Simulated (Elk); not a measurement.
# Real and imaginary parts of ε for CaF₂

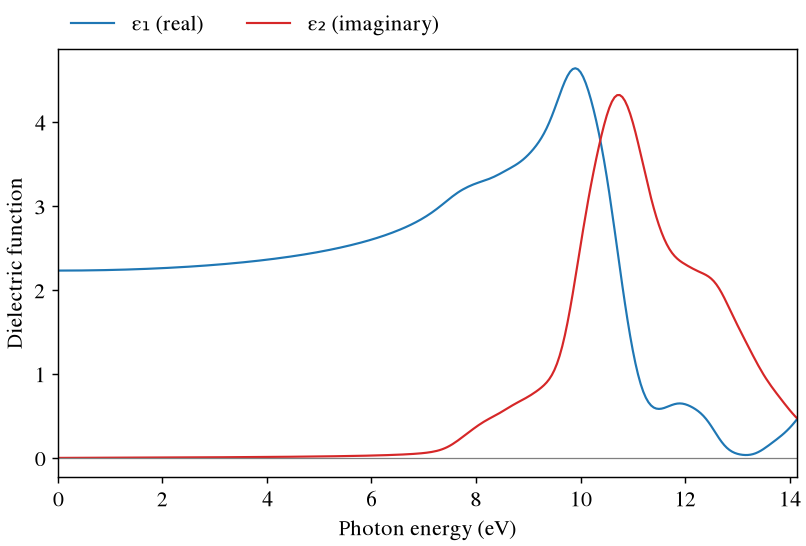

Fluorite (CaF₂), cubic, space group Fm3̄m (No. 225); a = 5.462 Å. Elk computed the response with PBE, for independent particles, on a mesh of 13 × 13 × 13 k-points, with Lorentzian lines of 0.30 eV full width, widened afterwards by a Gaussian of 0.46 eV to dampen the ripples of the k-mesh.

The curve of ε₁ starts from ε∞ = 2.23, which gives a refractive index of 1.49 for light well below the gap. ε₂ is largest at 10.8 eV, where it reaches 4.32. The smallest vertical gap on the mesh is 7.59 eV.

Weak waves in the curves can still stem from the k-mesh. No excitons are included, and in a crystal with so wide a gap they dominate the measured onset. Local fields are left out too. The smallest gap of all, 7.26 eV on the mesh, is indirect; the weak absorption that sets in there needs phonons and is missing here. PBE as a rule gives too small gaps, so direct absorption probably starts at a higher energy in the real crystal.

Measured cost of this study's runs, whether or not they are used above (Elk, PBE, LAPW, CaF2, 3 atoms, k-mesh 13×13×13), all on 4 threads of Arm Neoverse V2, shared host:

| run | wall time |
| --- | --- |
| SCF | 9.7 s |
| independent-particle spectrum | 3.7 s |

Each time is that of one step. Some steps read the files of earlier runs, which need not all be listed here.
